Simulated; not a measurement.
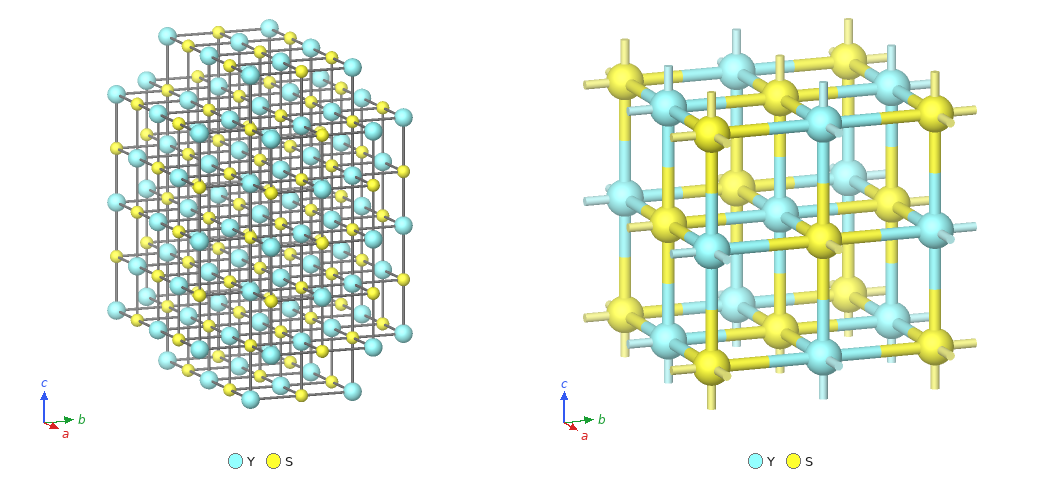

Left: the structure. Right: its underlying net. Nodes are coloured by element. Edges to nodes outside the piece are drawn as stubs.

YS (space group Fm-3m, No. 225). Coordinates: a calculation's input that goes back to an entry of the Crystallography Open Database (an earlier step may have relaxed or displaced it).

Bonds are taken as S–Y below 3.1 Å; no other contact counts. Atoms with one bond or none are removed and atoms with two bonds are replaced by edges, until no such atom is left.

The result is a uninodal 6-connected, three-periodic net: Y and S are 6-connected nodes. It is the pcu net, known from NaCl, ReO3 and the B-X framework of perovskite. It is a single net, without interpenetration.

```csv
node,links,point symbol,coordination sequence
Y and S,6,4^12.6^3,6 18 38 66 102
```

The PBE single point behind this (2 atoms in its input) took 8.9 s of wall time on one thread (processor not recorded). The program was a development build.
